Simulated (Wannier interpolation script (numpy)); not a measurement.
# Anomalous Hall conductivity of Ni by two programs

Nickel (Ni) (space group Fm3̄m, No. 225); a = 3.524 Å. The same cell went through two programs with PBE and spin–orbit coupling: the unnamed code with norm-conserving potentials and a cutoff of 1070 eV, Quantum ESPRESSO with norm-conserving potentials and 1129 eV. Both sets of Wannier functions (7 × 7 × 7 k-points) were summed by one script, so the plot compares the states and their Wannier functions, not the sum. Counted along the magnetisation, which points along a body diagonal of the cube, with Fermi occupations at 300 K.

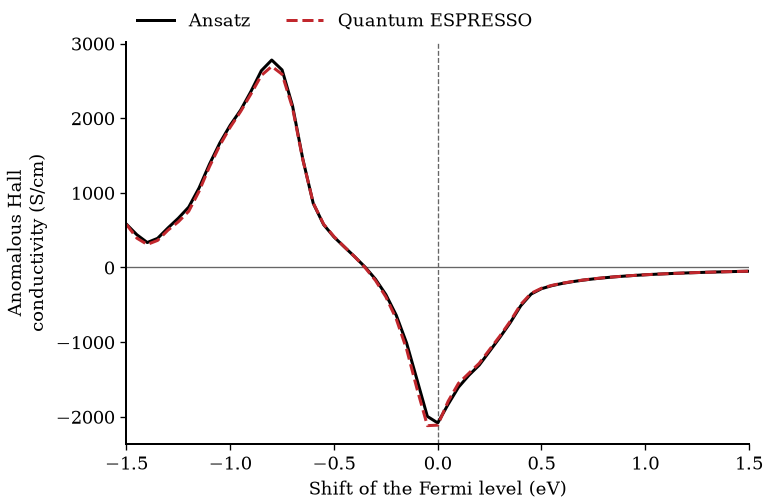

At the Fermi level the anomalous Hall conductivity is −2080 with the unnamed code and −2110 S/cm with Quantum ESPRESSO. Over the range shown the curves lie at most 124 S/cm apart, at −0.05 eV, or 4 % of the largest value. The sum holds the intrinsic contribution only, without scattering.

Unless a measurement is named, the values are calculated.

Measured cost of this study's runs, whether or not they are used above (PBE, spin-orbit, Ni, 1 atom), on shared hosts:

| program | run | k-mesh | cutoff | hardware | wall time |
| --- | --- | --- | --- | --- | --- |
| Wannier interpolation script | sums over meshes up to 154×154×154 | 7×7×7 | 1070 eV | 4 threads of Arm Neoverse N1 | 4.2 min |
| Quantum ESPRESSO's pw.x | SCF | 10×10×10 | 1129.3 eV | 4 MPI ranks of Arm Neoverse N1 | 55 s |
| Quantum ESPRESSO's pw.x | states at fixed density | 7×7×7 | 1129.3 eV | 4 MPI ranks of Arm Neoverse N1 | 2.6 min |
| Wannier interpolation script | sums over meshes up to 154×154×154 | 7×7×7 | 1129.3 eV | 4 threads of Arm Neoverse N1 | 3.6 min |

Each time is that of one step. Some steps read the files of earlier runs, which need not all be listed here.
